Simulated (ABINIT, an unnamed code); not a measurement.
# RbCdF3 (Pm-3m): Bethe-Salpeter spectra with ABINIT, part 3 of 3

Wanted: excitons and ε₂ of RbCdF3 (Pm-3m), with cost.

ABINIT 10.8.3 and the unnamed code; LDA and many-body steps on it, plane waves. Known limits of the many-body steps: not at the basis limit; d shell near the gap, gap tends to lie low; no spin-orbit coupling; coarse k mesh; bindings not settled in the k mesh.

So far. Step 8 (Dielectric constant by perturbation theory): The field response gives a mean ε∞ of 2.50, which the model screening below takes as its input. Step 10 (Empty states on the mesh, 4×4×4 mesh, 42 bands): On this mesh the gap is 3.130 eV.

## 11. Denser, shifted k mesh (4×4×4)

This step: Bethe-Salpeter equation on LDA with a scissors shift, plane waves, norm-conserving pseudopotentials.

run.abi reads:

```
acell 3*1.0 Angstrom
rprim 
  4.424980730000 0.000000000000 0.000000000000
  0.000000000000 4.424980730000 0.000000000000
  0.000000000000 0.000000000000 4.424980730000
ntypat 3
znucl 37 48 9
natom 5
typat 1 2 3 3 3
xred 
  0.000000000000 0.000000000000 0.000000000000
  0.500000000000 0.500000000000 0.500000000000
  0.000000000000 0.500000000000 0.500000000000
  0.500000000000 0.000000000000 0.500000000000
  0.500000000000 0.500000000000 0.000000000000
pp_dirpath "pseudos"
pseudos "Rb.upf, Cd.upf, F.upf"
ecut 47
ngkpt 4 4 4
nshiftk 1
shiftk 0.11 0.21 0.31
kptopt 3
chksymbreak 0
istwfk *1
occopt 1
irdwfk 1
optdriver 99
bs_calctype 1
mbpt_sciss 3.606 eV
bs_loband 12
nband 28
bs_exchange_term 1
bs_coulomb_term 21
bs_coupling 0
bs_algorithm 2
bs_freq_mesh 0 14 0.1 eV
zcut 0.15 eV
ecuteps 3
ecutwfn 23.5
inclvkb 2
mdf_epsinf 2.5
irdden 1
bs_haydock_niter 300
bs_haydock_tol -0.02 0
indata_prefix "in"
outdata_prefix "out"
tmpdata_prefix "tmp"
```

The run is started by

```bash
OMP_NUM_THREADS=1 mpirun -n 4 abinit run.abi > log
```

Numbers of over 12 decimals in the logs are rounded to 6 here.

Output:

```text
.Version 10.8.3 of ABINIT. v10.8.2 released Aug 2026.

 Symmetries : space group Pm -3 m (#221); Bravais cP (primitive cubic)
[... echo of the input left out ...]
== DATASET  1 ==================================================================
-   mpi_nproc: 4, omp_nthreads: 1 (-1 if OMP is not activated)

--- !DatasetInfo
iteration_state: {dtset: 1, }
dimensions: {natom: 5, nkpt: 64, mband: 28, nsppol: 1, nspinor: 1, nspden: 1, mpw: 3196, }
cutoff_energies: {ecut:  23.5, pawecutdg:  -1.0, }
[...]
0.1000   1.6486   0.0004   1.4344   0.0001   1.5624   0.0002
   0.2000   1.6490   0.0008   1.4345   0.0002   1.5627   0.0005
[...]
0.8000   1.6572   0.0033   1.4367   0.0009   1.5677   0.0020
   0.9000   1.6596   0.0038   1.4374   0.0010   1.5691   0.0023

== END DATASET(S) ==============================================================
================================================================================

 -outvars: echo values of variables after computation  --------
           etotal      0.0000000000E+00
            nband          28
             nkpt          64
          spgroup         221
 [... the other variables as echoed above ...]

 Calculation completed.
```

Numbers from this step:

| Property | Result |
| --- | --- |
| direct gap of the transition levels | 8.213 eV |
| transitions in the window | 2688 |
| Coulomb term of one mesh cell | 0.9234 eV |

The ε₂ has structure finer than the step of the table below, so its rows give means over 1 eV, whole bins alone (the curve runs from 0 to 13.9 eV). Peaks (eV: height): BSE 7.1: 4.16, 8.2: 2.49, 11.0: 0.938; no electron-hole interaction 9.6: 1.62, 10.2: 1.68, 10.9: 1.27, 12.0: 1.16, 13.4: 1.25; Kohn-Sham, no shift 6.0: 1.62, 6.6: 1.68, 7.3: 1.27, 8.4: 1.16, 9.7: 1.25, 13.2: 0.458.

Mean over the three Cartesian directions of q; broadening 0.15 eV; transition window only. Limits: finite bands, cutoff and mesh; d shell near the gap, gap tends to lie low; no spin-orbit coupling; exciton not shown settled in the k mesh. ε₂ against photon energy; means over each step:

| photon energy (eV) | BSE | no electron-hole interaction | Kohn-Sham, no shift |
| --- | --- | --- | --- |
| 1 | 0.00258 | 0.00112 | 0.00431 |
| 2 | 0.00573 | 0.00237 | 0.0103 |
| 3 | 0.0104 | 0.00394 | 0.0224 |
| 4 | 0.0191 | 0.00616 | 0.0901 |
| 5 | 0.0407 | 0.00966 | 0.605 |
| 6 | 0.150 | 0.0164 | 1.40 |
| 7 | 1.95 | 0.0345 | 1.28 |
| 8 | 1.87 | 0.239 | 0.986 |
| 9 | 0.760 | 0.928 | 1.02 |
| 10 | 0.500 | 1.51 | 1.06 |
| 11 | 0.680 | 1.07 | 0.368 |
| 12 | 0.602 | 0.977 | 0.158 |
| 13 | 0.318 | 1.11 | 0.365 |

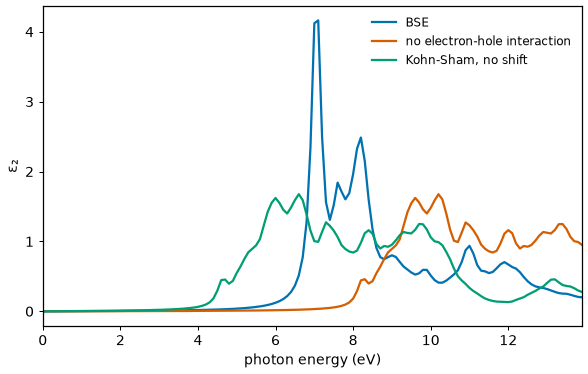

ε₂, plotted against photon energy.

## 12. Empty states on the mesh, 4×4×4 mesh, 42 bands

This step: DFT, LDA, plane waves, norm-conserving pseudopotentials.

Edit run.abi of step 11 so:

```diff
@@ -23,23 +23,10 @@
 chksymbreak 0
+iscf -2
+irdden 1
 istwfk *1
-occopt 1
-irdwfk 1
-optdriver 99
-bs_calctype 1
-mbpt_sciss 3.606 eV
-bs_loband 12
-nband 28
-bs_exchange_term 1
-bs_coulomb_term 21
-bs_coupling 0
-bs_algorithm 2
-bs_freq_mesh 0 14 0.1 eV
-zcut 0.15 eV
-ecuteps 3
-ecutwfn 23.5
-inclvkb 2
-mdf_epsinf 2.5
-irdden 1
-bs_haydock_niter 300
-bs_haydock_tol -0.02 0
+nband 42
+nbdbuf 4
+tolwfr 1e-09
+nstep 60
+prtvol 0
 indata_prefix "in"
```

Output:

```text
.Version 10.8.3 of ABINIT. v10.8.2 released Aug 2026.

 Symmetries : space group Pm -3 m (#221); Bravais cP (primitive cubic)
[... echo of the input left out ...]
== DATASET  1 ==================================================================
-   mpi_nproc: 4, omp_nthreads: 1 (-1 if OMP is not activated)

--- !DatasetInfo
iteration_state: {dtset: 1, }
dimensions: {natom: 5, nkpt: 64, mband: 42, nsppol: 1, nspinor: 1, nspden: 1, mpw: 9022, }
cutoff_energies: {ecut:  47.0, pawecutdg:  -1.0, }
[...]
-0.03255    0.13675    0.31865    0.31892    0.34397    0.41147    0.41240    0.41506
   0.46670    0.47249    0.47906    0.67289    0.69162    0.70496    0.71009    0.71451
   0.71881    0.74117
 prteigrs : prtvol=0 or 1, do not print more k-points.

== END DATASET(S) ==============================================================
================================================================================

 -outvars: echo values of variables after computation  --------
            nband          42
             nkpt          64
          spgroup         221
 [... the other variables as echoed above ...]

 Calculation completed.
```

This step gave:

- gap: 3.130 eV
- k of the valence top: -0.4725, -0.4475, -0.4225
- k of the conduction bottom: 0.0275, 0.0525, 0.0775
- least direct gap: 4.607 eV
- k points computed: 64
- lowest point of the top converged band, above the valence top: 14.19 eV

On this mesh the gap is 3.130 eV.

## 13. Denser, shifted k mesh (4×4×4)

This step: Bethe-Salpeter equation on LDA with a scissors shift, plane waves, norm-conserving pseudopotentials.

Edit run.abi of step 12 so:

```diff
@@ -23,10 +23,23 @@
 chksymbreak 0
-iscf -2
+istwfk *1
+occopt 1
+irdwfk 1
+optdriver 99
+bs_calctype 1
+mbpt_sciss 3.606 eV
+bs_loband 12
+nband 28
+bs_exchange_term 1
+bs_coulomb_term 21
+bs_coupling 0
+bs_algorithm 2
+bs_freq_mesh 0 14 0.1 eV
+zcut 0.15 eV
+ecuteps 3
+ecutwfn 23.5
+inclvkb 2
+mdf_epsinf 2.5
 irdden 1
-istwfk *1
-nband 42
-nbdbuf 4
-tolwfr 1e-09
-nstep 60
-prtvol 0
+bs_haydock_niter 300
+bs_haydock_tol -0.02 0
 indata_prefix "in"
```

Output:

```text
.Version 10.8.3 of ABINIT. v10.8.2 released Aug 2026.

 Symmetries : space group Pm -3 m (#221); Bravais cP (primitive cubic)
[... echo of the input left out ...]
== DATASET  1 ==================================================================
-   mpi_nproc: 4, omp_nthreads: 1 (-1 if OMP is not activated)

--- !DatasetInfo
iteration_state: {dtset: 1, }
dimensions: {natom: 5, nkpt: 64, mband: 28, nsppol: 1, nspinor: 1, nspden: 1, mpw: 3196, }
cutoff_energies: {ecut:  23.5, pawecutdg:  -1.0, }
[...]
0.1000   1.6486   0.0004   1.4344   0.0001   1.5624   0.0002
   0.2000   1.6490   0.0008   1.4345   0.0002   1.5627   0.0005
[...]
0.8000   1.6572   0.0033   1.4367   0.0009   1.5677   0.0020
   0.9000   1.6596   0.0038   1.4374   0.0010   1.5691   0.0023

== END DATASET(S) ==============================================================
================================================================================

 -outvars: echo values of variables after computation  --------
           etotal      0.0000000000E+00
            nband          28
             nkpt          64
          spgroup         221
 [... the other variables as echoed above ...]

 Calculation completed.
```

Numbers from this step:

* direct gap of the transition levels: 8.213 eV
* transitions in the window: 2688
* Coulomb term of one mesh cell: 0.9234 eV

## 14. Window without empty bands

Edit run.abi of step 13 so:

```diff
@@ -18,6 +18,6 @@
 ecut 47
-ngkpt 4 4 4
+ngkpt 2 2 2
 nshiftk 1
-shiftk 0.11 0.21 0.31
-kptopt 3
+shiftk 0 0 0
+kptopt 1
 chksymbreak 0
@@ -29,17 +29,14 @@
 mbpt_sciss 3.606 eV
-bs_loband 12
-nband 28
+bs_loband 18
+nband 25
 bs_exchange_term 1
-bs_coulomb_term 21
+bs_coulomb_term 11
 bs_coupling 0
-bs_algorithm 2
-bs_freq_mesh 0 14 0.1 eV
+bs_algorithm 1
+bs_freq_mesh 0 11 0.1 eV
 zcut 0.15 eV
-ecuteps 3
+ecuteps 3.6
 ecutwfn 23.5
 inclvkb 2
-mdf_epsinf 2.5
-irdden 1
-bs_haydock_niter 300
-bs_haydock_tol -0.02 0
+irdscr 1
 indata_prefix "in"
```

Output:

```text
.Version 10.8.3 of ABINIT. v10.8.2 released Aug 2026.

 Symmetries : space group Pm -3 m (#221); Bravais cP (primitive cubic)
================================================================================
 Values of the parameters that define the memory need of the present run
     intxc =       0    ionmov =       0      iscf =       7    lmnmax =       6
     lnmax =       6     mgfft =      40  mpssoang =       3    mqgrid =    3001
     natom =       5  nloc_mem =       1    nspden =       1   nspinor =       1
    nsppol =       1      nsym =      48    n1xccc =    2501    ntypat =       3
    occopt =       1   xclevel =       1
-    mband =          25        mffmem =           1         mkmem =           1
       mpw =        3191          nfft =       64000          nkpt =           4
================================================================================
  Rough estimation (10% accuracy) of disk space for files :
================================================================================

--------------------------------------------------------------------------------
------------- Echo of variables that govern the present computation ------------
--------------------------------------------------------------------------------
 -outvars: echo values of preprocessed input variables --------
            acell      1.8897261259E+00  1.8897261259E+00  1.8897261259E+00 Bohr

     bs_algorithm           1
     bs_freq_mesh      0.00000000E+00  4.04242544E-01  3.67493222E-03 Hartree
        bs_loband          18
      chksymbreak           0
             ecut      2.35000000E+01 Hartree
          ecuteps      3.60000000E+00 Hartree
          ecutwfn      2.35000000E+01 Hartree
-          fftalg         312
           irdscr           1
[...]
- 48.00000  20.00000  180309                  znucl, zion, pspdat
12 -1012 2 -1 1336                            pspcod,pspxc,lmax,lloc,mmax
     nproj     2     2     2
  pspatm : epsatm=   23.37058476
         --- l  ekb(1:nproj) -->
[...]
pspatm: atomic psp has been read  and splines computed

- F Generated using ONCVPSP code by D. R. Hamann
-  9.00000   7.00000  201202                  znucl, zion, pspdat
12 -1012 2 -1 824                             pspcod,pspxc,lmax,lloc,mmax
     nproj     2     2     1
  pspatm : epsatm=    4.94580260
         --- l  ekb(1:nproj) -->
             0    6.487052    1.061847
             1   -4.029087   -1.312559
             2   -2.364936
 pspatm: atomic psp has been read  and splines computed

   3.63194737E+03                                ecore*ucvol(ha*bohr**3)
--------------------------------------------------------------------------------

 ==== K-mesh for the wavefunctions ====
 Number of points in the irreducible wedge :     4
 Reduced coordinates and weights :

     1)     0.00000000E+00  0.00000000E+00  0.00000000E+00       0.12500
     2)     5.00000000E-01  0.00000000E+00  0.00000000E+00       0.37500
     3)     5.00000000E-01  5.00000000E-01  0.00000000E+00       0.37500
[...]
Together with 48 symmetry operations and time-reversal symmetry
 yields     8 points in the full Brillouin Zone.

 ==== Q-mesh for the screening function ====
 Number of points in the irreducible wedge :     4
 Reduced coordinates and weights :

[...]
3)     5.00000000E-01  5.00000000E-01  0.00000000E+00       0.37500
     4)     5.00000000E-01  5.00000000E-01  5.00000000E-01       0.12500

 Together with 48 symmetry operations and time-reversal symmetry
 yields     8 points in the full Brillouin Zone.

--- !ERROR
message: |
    BSp%nbnds cannot be smaller than homo
    while BSp%nbnds = 25 and Dtset%nelect =    50.00

--- !ERROR
message: |
    BSp%nbnds cannot be smaller than homo
    while BSp%nbnds = 25 and Dtset%nelect =    50.00

--- from the log ---
BSp%nbnds cannot be smaller than homo
    while BSp%nbnds = 25 and Dtset%nelect =    50.00
```

The run stopped with an error.

The program's words: BSp%nbnds cannot be smaller than homo while BSp%nbnds = 25 and Dtset%nelect =    50.00

The fault put into this input: window without empty bands.

## 15. The runs together

| run | mesh | transitions | broadening (eV) | direct gap (eV) | lowest state (eV) | binding (eV) | mesh cell's term (eV) | tallest peak (eV) | height |
| --- | --- | --- | --- | --- | --- | --- | --- | --- | --- |
| excitons | 2×2×2 | 336 | 0.15 | 8.066 | 6.227 | 1.839 | 1.925 | 6.20 | 4.39 |
| triplet (no exchange term) | 2×2×2 | 144 | 0.15 | 8.066 | 6.197 | 1.870 | 1.925 | - | - |
| beyond Tamm-Dancoff | 2×2×2 | 144 | 0.15 | 8.066 | 6.240 | 1.826 | 1.925 | 6.20 | 3.82 |
| model screening | 2×2×2 | 336 | 0.15 | 8.066 | - | - | 1.847 | 6.30 | 4.52 |
| denser, shifted k mesh (4×4×4) | 4×4×4 | 2688 | 0.15 | 8.213 | - | - | 0.923 | 7.10 | 4.16 |
| denser, shifted k mesh (4×4×4) | 4×4×4 | 2688 | 0.15 | 8.213 | - | - | 0.923 | 7.10 | 4.16 |

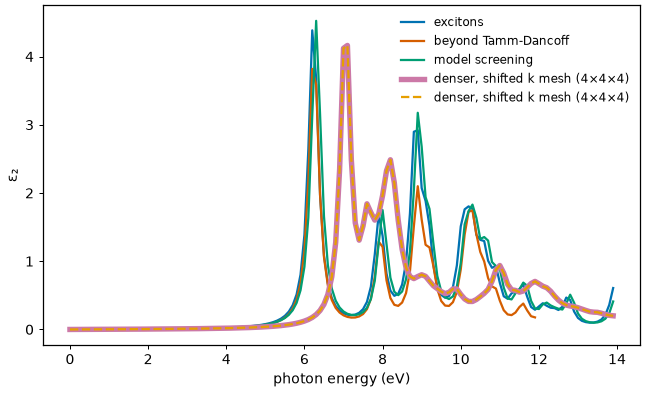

The spectra of the runs.

## 16. What came out

* excitons: lowest state 6.227 eV (not settled in the k mesh)
* triplet (no exchange term): lowest state 6.197 eV (not settled in the k mesh)
* beyond Tamm-Dancoff: lowest state 6.240 eV (not settled in the k mesh)
* model screening: tallest peak 6.3 eV
* denser, shifted k mesh (4×4×4): tallest peak 7.1 eV
* denser, shifted k mesh (4×4×4): tallest peak 7.1 eV

On the 2×2×2 mesh the lowest exciton lies at 6.227 eV, 1.839 eV below the direct gap; one cell of the mesh carries a screened Coulomb term of 1.93 eV, so this binding is not shown settled. The rigid shift leaves the direct gap −0.20 eV from the G0W0 value, so all exciton energies with it are off by about as much; bindings are little touched. Triplet (no exchange term), against «excitons (2×2×2)»: the lowest state moves by −0.031 eV (keys changed: bs_loband, nband, bs_exchange_term and bs_freq_mesh). Triplets are dark. Beyond Tamm-Dancoff, against «excitons (2×2×2)»: the lowest state moves by +0.013 eV (keys changed: bs_loband, nband, bs_coupling and bs_freq_mesh). Model screening, against «excitons (2×2×2)»: the tallest peak goes from 6.20 eV to 6.30 eV (keys changed: bs_coulomb_term, bs_algorithm, irdscr, mdf_epsinf, irdden, bs_haydock_niter and bs_haydock_tol). Denser, shifted k mesh (4×4×4), against «model screening (2×2×2)»: the tallest peak goes from 6.30 eV to 7.10 eV (keys changed: ngkpt, shiftk, kptopt and ecuteps). Denser, shifted k mesh (4×4×4), against «denser, shifted k mesh (4×4×4)»: the tallest peak stays. For «beyond Tamm-Dancoff» the program prints the energy to 0.01 eV alone, so further digits and smaller shifts mean nothing. A rigid shift treats all transitions alike. In the G0W0 table the openings from the upper filled bands to the empty bands at the same k run from +3.64 to +3.81 eV (median +3.69), where the shift is +3.61 eV, so peaks stand off by such differences. Lines within a few meV of each other can be one level split by numerical noise, or distinct levels. Screening is static and electronic alone, and only transitions inside the band window count. The 2×2×2 mesh is coarse for this cell, which bears on the long-range parts of exchange and screening. A d shell, filled or nearly so, lies near the gap. One-shot GW converges very slowly in bands there, not always from below, and on a semilocal start the gap tends to come out low; starts rich in exact exchange can overshoot instead. The many-body steps are scalar-relativistic: spin-orbit coupling is not in them.

[Paths, hosts, dates, memory and timing lines, banners, echoed tables and standing remarks are left out of the program output.]

[Logs are printed without paths, hosts, clocks, repeated set-up lines and the standing remarks that a program may print on its own settings, such as how far it seeks lower states.]

[Runs of the session that timed out or met a known fault of the program may be left out.]

[Hosts, paths, dates, database ids (printed as entryN), source tags and the programs' standing remarks are cut or masked in the printed files.]

[G0W0 gaps are taken among the corrected bands and points alone; a level outside them can change the order at an edge.]

[Where the unnamed code stands beside ABINIT at settings called matched, ABINIT's density can come from a denser mesh and the files from another edition; pairs whose starting gaps differed by over 0.03 eV were left out, so agreement reads better than it is.]
